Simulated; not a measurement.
# Optical spectrum of BaF2 (Frankdicksonite), level by level

How far do the settings move the optical read-outs of BaF2 (Frankdicksonite)?

Main program and level: unnamed code; DFT, PBE, plane-wave PAW, default files, scalar-relativistic, independent-particle optical response without local fields.

## (1) The starting structure

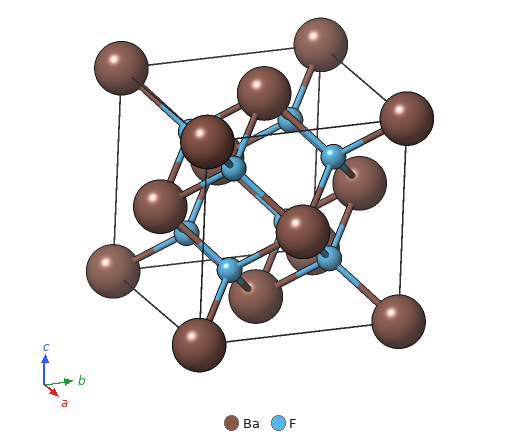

The starting structure, seen slightly off an axis (barium brown, fluorine blue). This picture shows the conventional cell, with its axes. Some periodic images of atoms are drawn too.

## (2) Spectrum

With the density converged, the vertical transitions are summed over the zone.

File input.yaml:

```yaml
crystal:
  lattice:
    - [0.0, 3.10005, 3.10005]
    - [3.10005, 0.0, 3.10005]
    - [3.10005, 3.10005, 0.0]
  atoms:
    - { symbol: Ba, position: [0.0, 0.0, 0.0] }
    - { symbol: F, position: [0.75, 0.75, 0.75] }
    - { symbol: F, position: [0.25, 0.25, 0.25] }
kpoints:
  mp_grid: { grid: [6, 6, 6] }
scf:
  occupations: { method: fixed }
hamiltonian:
  xc: pbe
  pseudopotentials: { kind: paw }
output:
  optics:
    e_range: [0, 22]
    de: 0.05
    sigma: 0.1
    nscf_kmesh: { grid: [10, 10, 10] }
    bands: { spectra_wanted_up_to: 22 }
```

Started as:

```
$ dft run input.yaml --threads 4 --pin off --max-ram 8192MiB --backend cpu --events-out ev --progress --plain --runs-dir out
```

Numbers of over 12 decimals in the logs are rounded to 6 here.

Output:

```text
[...]
Crystal: 3 atoms, lattice volume = 59.585 Å³
Basis set: ecut = 420 eV, 1211 PW (Γ)
Bands: 16, of which v1, the nominal top of the filled ones, is band 12 counted from 1 (11 counted from 0)
[...]
Space group: Fm-3m (ITA 225), of the structure as read, at distance tolerance 3.9e-5 Å
k-points: 16 of 216
[...]
preconditioner: auto → none  [insulator: Δε(μ)=6.843 eV  Ē_g=16.739 eV  n_scr=14 (ndim 8)  ℏωp=23.6 eV  f_vac=0.138  ε∞_Penn≈3.0]
[...]
SCF 1 converged in 10 iterations: F = -7572.404309 eV  dr2 = 2.01e-14
[...]
SCF converged after 10 iterations
Free energy (F): -7572.404309 eV
[...]
Fermi energy:    3.108772 eV
[...]
(head of the table of spectra)
# eps_inf(xx yy zz) = 2.516060 2.516060 2.516060
# eps_inf_bands = all
# eps_inf_summed_bands(xx yy zz) = 2.449640 2.449640 2.449640
# eps_inf_completed(xx yy zz) = 2.516060 2.516060 2.516060
# k_sum = mesh_cells
# eps2_relative_error = 0.0022
# eps_inf_relative_error = 0.0038
# f_sum_n_eff(xx yy zz) = 14.824134 14.824134 14.824134 of n_electrons = 24.000000
# f_sum_n_eff_momentum_only(xx yy zz) = 12.794323 12.794323 12.794323
# n_bands = 42
# n_bands_set_by = photon_energy
# valid_up_to_ev = 30.496467
# evaluated_top_ev = 58.500000
# all_electron_strengths = true
# band_completion = completed
# lanczos_steps = 8
# wanted_up_to_ev = 22.000000
# change_inside_cells = 0.0003 (estimated)
```

Wall time 8.6 s (4 threads of Arm Neoverse V1, shared host); peak memory 0.83 GiB; 32 s of CPU time.

Numbers from this step:

- electronic dielectric constant ε∞, mean over x, y and z (by symmetry where fewer were run): 2.516
- absorption onset, first axis (α over 10⁴ cm⁻¹, or the direct gap if that lies higher): 6.926 eV
- main peak of Im epsilon, first axis: 19.58 eV
- least direct gap on the mesh: 6.926 eV
- bands summed: 42
- spectra valid up to: 30.50 eV
- program's estimate of the k-sum error in Im epsilon: 0.22 %
- electrons in the f-sum: 14.82

The Im ε, any direction has structure finer than the step of the table below, so its rows give means over 1 eV, whole bins alone (the curve runs from 0 to 22 eV). Peaks (eV: height): 9.8: 5.21, 11.8: 3.66, 12.8: 2.53, 15.7: 2.30, 17.6: 5.06, 18.3: 3.97, 19.6: 5.86.

Im ε, any direction against photon energy; means over each step:

| photon energy (eV) | Im ε, any direction |
| --- | --- |
| 6 | 0 |
| 7 | 0.153 |
| 8 | 0.817 |
| 9 | 1.63 |
| 10 | 4.12 |
| 11 | 2.30 |
| 12 | 2.16 |
| 13 | 1.85 |
| 14 | 0.636 |
| 15 | 0.771 |
| 16 | 1.74 |
| 17 | 2.39 |
| 18 | 3.70 |
| 19 | 1.58 |
| 20 | 2.57 |
| 21 | 1.30 |

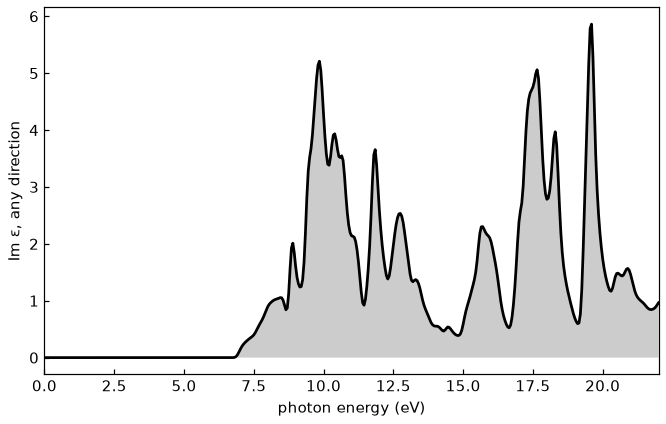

Im ε, any direction against photon energy.

## (3) Sum at the mesh points, 9×9×9

Without k·p interpolation the sum runs over the mesh points alone, as most programs do it; it is cheaper and noisier.

input.yaml: that of step 2 with these lines changed.

```diff
@@ -21,3 +21,4 @@
     sigma: 0.1
-    nscf_kmesh: { grid: [10, 10, 10] }
+    nscf_kmesh: { grid: [9, 9, 9] }
+    kdotp_interpolation: "off"
     bands: { spectra_wanted_up_to: 22 }
```

Output:

```text
[...]
Crystal: 3 atoms, lattice volume = 59.585 Å³
Basis set: ecut = 420 eV, 1211 PW (Γ)
Bands: 16, of which v1, the nominal top of the filled ones, is band 12 counted from 1 (11 counted from 0)
[...]
k-points: 16 of 216
[...]
SCF 1 converged in 10 iterations: F = -7572.404309 eV  dr2 = 2.01e-14
[...]
SCF converged after 10 iterations
Free energy (F): -7572.404309 eV
[...]
Fermi energy:    3.108772 eV
[...]
(head of the table of spectra)
# eps_inf(xx yy zz) = 2.515903 2.515903 2.515903
# eps_inf_bands = all
# eps_inf_summed_bands(xx yy zz) = 2.449524 2.449524 2.449524
# eps_inf_completed(xx yy zz) = 2.515903 2.515903 2.515903
# k_sum = mesh_points (output.optics.kdotp_interpolation: off)
# eps_inf_relative_error = 0.0056
# f_sum_n_eff(xx yy zz) = 14.824562 14.824562 14.824562 of n_electrons = 24.000000
# f_sum_n_eff_momentum_only(xx yy zz) = 12.794071 12.794071 12.794071
# n_bands = 42
# n_bands_set_by = photon_energy
# valid_up_to_ev = 30.512951
# evaluated_top_ev = 58.450000
# all_electron_strengths = true
# band_completion = completed
# lanczos_steps = 9
# wanted_up_to_ev = 22.000000
```

Wall time 3.6 s (4 threads); peak memory 0.37 GiB; 12 s of CPU time.

Read-outs, printed or worked out from the files:

* spectra valid up to: 30.51 eV

The sum runs over mesh points 0.20 Å⁻¹ apart with no interpolation, so peaks are partly noise of the mesh and static values carry its error.

The Im ε has structure finer than the step of the table below, so its rows give means over 1 eV, whole bins alone (the curve runs from 0 to 22 eV). Peaks (eV: height): base run 9.8: 5.21, 11.8: 3.66, 12.8: 2.53, 15.7: 2.30, 17.6: 5.06, 18.3: 3.97, 19.6: 5.86; sum at the mesh points, 9×9×9 9.9: 5.07, 10.3: 4.49, 11.8: 3.68, 12.8: 2.76, 16.1: 2.48, 17.6: 5.24, 19.6: 6.01.

The runs together. The Im ε by photon energy; means over each step:

| photon energy (eV) | base run | sum at the mesh points, 9×9×9 |
| --- | --- | --- |
| 6 | 0 | 0 |
| 7 | 0.153 | 0.150 |
| 8 | 0.817 | 0.839 |
| 9 | 1.63 | 1.57 |
| 10 | 4.12 | 4.20 |
| 11 | 2.30 | 2.28 |
| 12 | 2.16 | 2.15 |
| 13 | 1.85 | 1.84 |
| 14 | 0.636 | 0.656 |
| 15 | 0.771 | 0.771 |
| 16 | 1.74 | 1.71 |
| 17 | 2.39 | 2.40 |
| 18 | 3.70 | 3.70 |
| 19 | 1.58 | 1.58 |
| 20 | 2.57 | 2.59 |
| 21 | 1.30 | 1.29 |

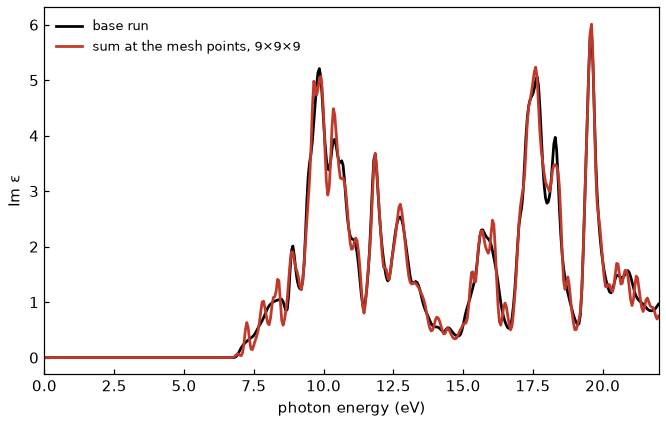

Im ε, plotted against photon energy.

ε∞ stays at 2.52 and the least direct gap stays at 6.93 eV, in 42 % of the base run's time.

## (4) Norm-conserving files

Against step 2, at the same geometry, the potentials and the cutoff change.

Another family of potentials for the same physics.

This step: DFT, PBE, plane waves, norm-conserving files, scalar-relativistic, independent-particle optical response without local fields.

input.yaml, the sections that differ from step 3:

```yaml
hamiltonian:
  xc: pbe
  pseudopotentials: { kind: nc }
output:
  optics:
    e_range: [0, 22]
    de: 0.05
    sigma: 0.1
    nscf_kmesh: { grid: [10, 10, 10] }
    bands: { spectra_wanted_up_to: 22 }
# crystal, kpoints, scf: as in step 3
```

The cutoff isn't typed and follows the default for these files.

Output:

```text
[...]
Crystal: 3 atoms, lattice volume = 59.585 Å³
Basis set: ecut = 1320 eV, 6423 PW (Γ)
Bands: 16, of which v1, the nominal top of the filled ones, is band 12 counted from 1 (11 counted from 0)
[...]
k-points: 16 of 216
[...]
SCF 1 converged in 8 iterations: F = -2134.858437 eV  dr2 = 2.86e-10
[...]
SCF converged after 8 iterations
Free energy (F): -2134.858437 eV
[...]
Fermi energy:    3.159334 eV
[...]
(head of the table of spectra)
# eps_inf(xx yy zz) = 2.529823 2.529823 2.529823
# eps_inf_bands = all
# eps_inf_summed_bands(xx yy zz) = 2.468359 2.468359 2.468359
# eps_inf_completed(xx yy zz) = 2.529823 2.529823 2.529823
# k_sum = mesh_cells
# eps2_relative_error = 0.0021
# eps_inf_relative_error = 0.0039
# f_sum_n_eff(xx yy zz) = 15.262590 15.262590 15.262590 of n_electrons = 24.000000
# f_sum_n_eff_momentum_only(xx yy zz) = 14.648961 14.648961 14.648961
# n_bands = 43
# n_bands_set_by = photon_energy
# valid_up_to_ev = 31.105518
# evaluated_top_ev = 58.600000
# band_completion = completed
# lanczos_steps = 14
# wanted_up_to_ev = 22.000000
# change_inside_cells = 0.0002 (estimated)
```

Wall time 32 s (4 threads); peak memory 1.3 GiB.

This step gave:

| Property | Result |
| --- | --- |
| electronic dielectric constant ε∞, mean over x, y and z (by symmetry where fewer were run) | 2.530 |
| absorption onset, first axis (α over 10⁴ cm⁻¹, or the direct gap if that lies higher) | 6.915 eV |
| main peak of Im epsilon, first axis | 19.59 eV |
| least direct gap on the mesh | 6.915 eV |
| bands summed | 43 |
| spectra valid up to | 31.11 eV |
| program's estimate of the k-sum error in Im epsilon | 0.21 % |
| electrons in the f-sum | 15.26 |

The Im ε has structure finer than the step of the table below, so its rows give means over 1 eV, whole bins alone (the curve runs from 0 to 22 eV). Peaks (eV: height): base run 9.8: 5.21, 11.8: 3.66, 12.8: 2.53, 15.7: 2.30, 17.6: 5.06, 18.3: 3.97, 19.6: 5.86; norm-conserving files 9.8: 5.20, 11.8: 3.65, 12.7: 2.58, 15.7: 2.35, 17.6: 5.23, 18.3: 4.12, 19.6: 6.10.

The runs together. Im ε against photon energy; means over each step:

| photon energy (eV) | base run | norm-conserving files |
| --- | --- | --- |
| 6 | 0 | 0 |
| 7 | 0.153 | 0.157 |
| 8 | 0.817 | 0.817 |
| 9 | 1.63 | 1.63 |
| 10 | 4.12 | 4.12 |
| 11 | 2.30 | 2.29 |
| 12 | 2.16 | 2.18 |
| 13 | 1.85 | 1.86 |
| 14 | 0.636 | 0.599 |
| 15 | 0.771 | 0.771 |
| 16 | 1.74 | 1.77 |
| 17 | 2.39 | 2.43 |
| 18 | 3.70 | 3.83 |
| 19 | 1.58 | 1.62 |
| 20 | 2.57 | 2.69 |
| 21 | 1.30 | 1.32 |

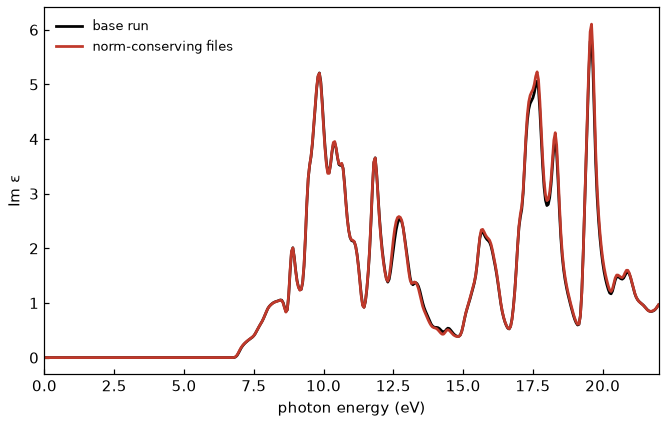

Im ε against photon energy.

ε∞ goes from 2.52 to 2.53, the least direct gap hardly moves (6.926 to 6.915 eV), the onset hardly moves (6.926 to 6.915 eV) and the main peak stays at 19.6 eV, at 3.7 times the base run's time.

## (5) All-electron LAPW

The same functional with all electrons and no frozen core.

This step: DFT, PBE, all-electron LAPW, scalar-relativistic, independent-particle optical response without local fields.

input.yaml: that of step 4 with these lines changed.

```diff
@@ -15,3 +15,3 @@
   xc: pbe
-  pseudopotentials: { kind: nc }
+  pseudopotentials: { kind: all_electron, lapw: {} }
 output:
```

Output:

```text
[...]
Crystal: 3 atoms, lattice volume = 59.585 Å³
Basis set: ecut = 254.036150 eV, 537 PW (Γ), exchange–correlation at level 2
Bands: 26, of which v1, the nominal top of the filled ones, is band 21 counted from 1 (20 counted from 0)
[...]
k-points: 16 of 216
[...]
SCF 1 converged in 10 iterations: F = -226815.991298 eV  dr2 = 1.12e-13
[...]
SCF converged after 10 iterations
Free energy (F): -226815.991298 eV
[...]
Fermi energy:    5.064968 eV
[...]
(head of the table of spectra)
# eps_inf(xx yy zz) = 2.501951 2.501951 2.501951
# eps_inf_bands = summed_not_served
# eps_inf_summed_bands(xx yy zz) = 2.501951 2.501951 2.501951
# eps_inf_relative_error = 0.0043
# f_sum_n_eff(xx yy zz) = 26.002541 26.002541 26.002541 of n_electrons = 42.000000
# n_bands = 60
# n_bands_set_by = photon_energy
# valid_up_to_ev = 36.510280
# loss_band_truncation_warned_of = loss_summed_bands_xx loss_summed_bands_yy loss_summed_bands_zz
# evaluated_top_ev = 272.400000
```

The job ended after 12 s (4 threads; peak memory 0.45 GiB).

Numbers from this step:

* electronic dielectric constant ε∞, mean over x, y and z (by symmetry where fewer were run): 2.502
* least direct gap on the mesh: 6.922 eV
* bands summed: 60
* spectra valid up to: 36.51 eV
* electrons in the f-sum: 26.00

The sum runs over mesh points 0.18 Å⁻¹ apart with no interpolation, so peaks are partly noise of the mesh and static values carry its error.

The Im ε has structure finer than the step of the table below, so its rows give means over 2 eV, whole bins alone (the curve runs from 0 to 22 eV). Peaks (eV: height): base run 9.8: 5.21, 11.8: 3.66, 12.8: 2.53, 15.7: 2.30, 17.6: 5.06, 18.3: 3.97, 19.6: 5.86; all-electron LAPW 9.8: 5.16, 10.6: 4.11, 11.8: 3.54, 12.7: 2.49, 17.5: 5.23, 18.3: 4.30, 19.6: 5.99.

The runs together. Im ε against photon energy; means over each step:

| photon energy (eV) | base run | all-electron LAPW |
| --- | --- | --- |
| 4 | 0 | 0 |
| 6 | 0.00504 | 0.00422 |
| 8 | 0.816 | 0.818 |
| 10 | 3.29 | 3.30 |
| 12 | 2.05 | 2.05 |
| 14 | 0.777 | 0.781 |
| 16 | 1.40 | 1.39 |
| 18 | 3.10 | 3.10 |
| 20 | 2.14 | 2.16 |

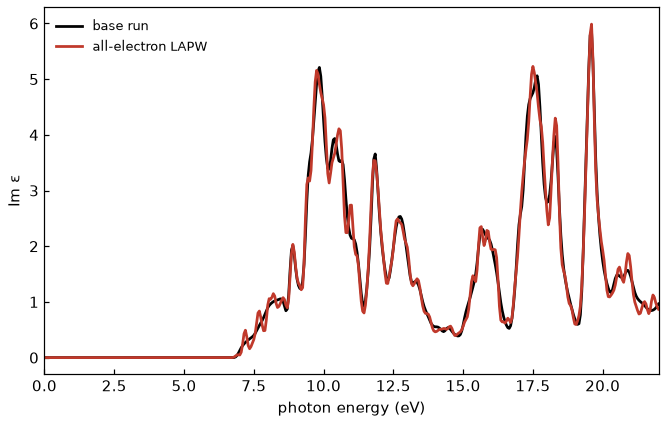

Im ε, plotted against photon energy.

ε∞ goes from 2.52 to 2.50 and the least direct gap hardly moves (6.926 to 6.922 eV), at 1.4 times the base run's time. This run lacks the estimate for the higher bands; the summed bands alone gave 2.45 in the other. Part of this change is the error of a sum at mesh points without interpolation, not the method.

## (6) Runs side by side

Times are for 4 threads of Arm Neoverse V1, shared host. Results by setting:

| no. | run | electronic dielectric constant ε∞, mean over x, y and z (by symmetry where fewer were run) | least direct gap on the mesh (eV) | time | memory (GiB) |
| --- | --- | --- | --- | --- | --- |
| 1 | spectrum | 2.516 | 6.926 | 8.6 s | 0.83 |
| 2 | sum at the mesh points, 9×9×9 (k not converged) | 2.516 | 6.926 | 3.6 s | 0.37 |
| 3 | norm-conserving files | 2.530 | 6.915 | 32 s | 1.3 |
| 4 | all-electron LAPW (k not converged) | 2.502 | 6.922 | 12 s | 0.45 |

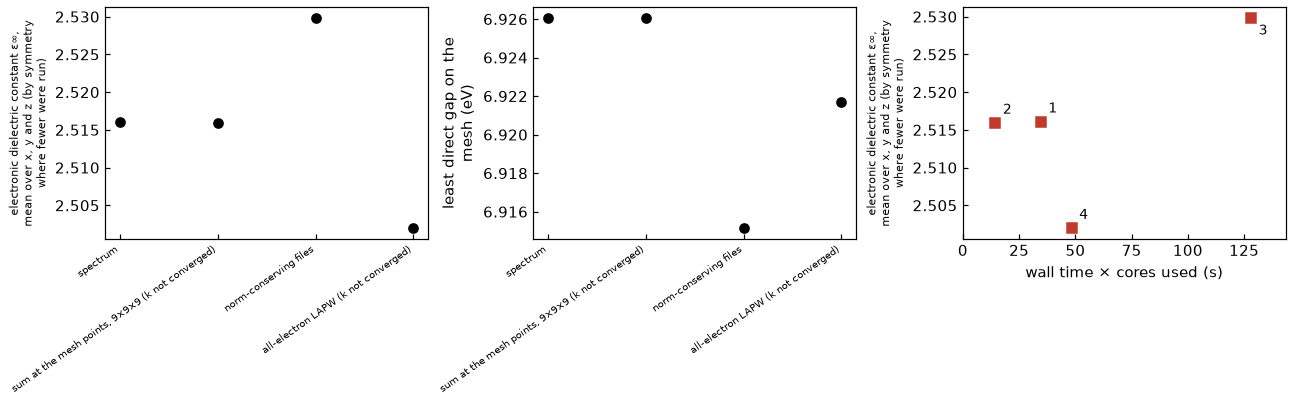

The series as plots; the last panel sets the first result against cost, with the runs numbered as in the table.

## (7) What came out

- electronic dielectric constant ε∞, mean over x, y and z (by symmetry where fewer were run) (independent particles): 2.52
- absorption onset, first axis (α over 10⁴ cm⁻¹, or the direct gap if that lies higher): 6.93 eV
- main peak of Im epsilon, first axis: 19.6 eV

**Reading.** ε∞ moves most in “all-electron LAPW, against the summed bands alone” (+2 %, partly through the sum over k). It changes by under 1 % in “norm-conserving files” and “sum at the mesh points, 9×9×9”. Absorption passes 10⁴ cm⁻¹ from the direct gap on, 6.93 eV, in the ultraviolet, so the visible is passed. Excitons and phonon-assisted transitions are missing, and so are local fields; PBE gaps are as a rule too small, which pulls the onset down and ε∞ up. In the base run ε includes the program's bounded estimate of what the bands above those summed add. Spin-orbit coupling is left out although heavy atoms are present.

[Logs are printed without paths, hosts, clocks, repeated set-up lines and the standing remarks that a program may print on its own settings, such as how far it seeks lower states.]

[Hosts, paths, dates, database ids (printed as entryN), source tags and the programs' standing remarks are cut or masked in the printed files.]
